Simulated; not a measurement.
# Heat capacity of SrO from its phonons

SrO, cubic, space group Fm3̄m (No. 225); a = 5.065 Å. The phonons behind the curve were computed with LDA by density-functional perturbation theory on 4 × 4 × 4 wavevectors (a plane-wave cutoff of 420 eV and 8 × 8 × 8 k-points).

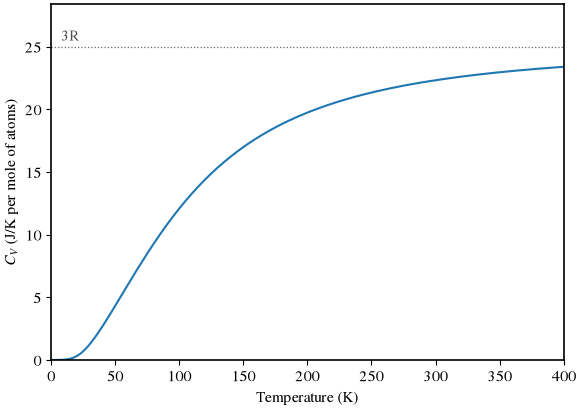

At 300 K the heat capacity is 22.3 J/K per mole of atoms, 90 % of the classical 3R = 24.9. Half of 3R is reached at 103 K and 90 % at 308 K. The highest phonon frequency is 472 cm⁻¹, which corresponds to 679 K: far below that temperature the stiffest modes are hardly excited. All of this is harmonic, at constant volume.

Cost of the run (DFPT phonons, LDA, SrO, 2 atoms, k-mesh 8×8×8, cutoff 420 eV, q-mesh 4×4×4): 62 s of wall time on 2 threads of AMD EPYC 9R14 (Zen 4), shared host.
